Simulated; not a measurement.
# How the atoms sit in Li₂NH

Li₂NH (space group Pnma, No. 62); a = 7.648 Å, b = 3.574 Å and c = 4.781 Å. This is the relaxed structure, by PBEsol.

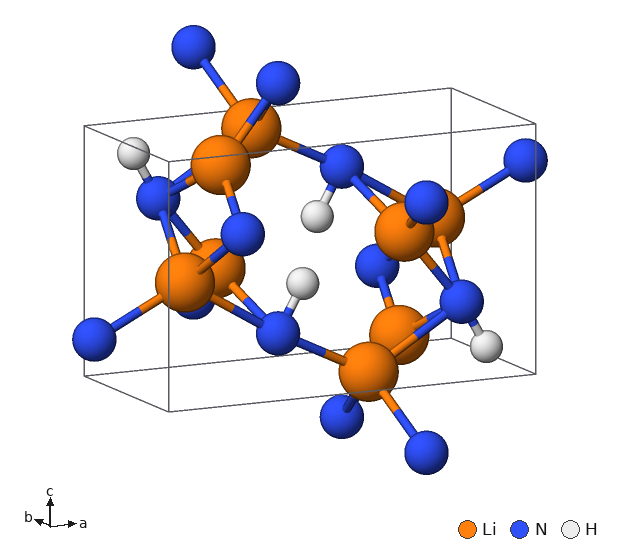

The frame is the conventional cell. Atoms beyond the cell are drawn where they complete the neighbours of those inside.

Of the 8 Li atoms in the cell, 4 have four N neighbours, one at 2.09 Å and three at 2.20–2.26 Å, at the corners of a distorted tetrahedron. The other 4 have three N neighbours, one at 1.88 Å and two at 2.06 Å, in a flat triangle. Each H has one N neighbour, 1.04 Å away. Each N is bound to one H and seven Li. The bonds link all atoms into one three-dimensional net.

With 4 formula units in a cell of 130.7 Å³ the density is 1.47 g/cm³. The structure is taken as given: this run doesn't tell whether it is the form that the compound takes at room conditions.

Run time: 1.9 min on 1 thread of Arm Neoverse V2, shared host (cell relaxation, PBEsol, Li2HN, 16 atoms, k-mesh 4×7×6, cutoff 420 eV).
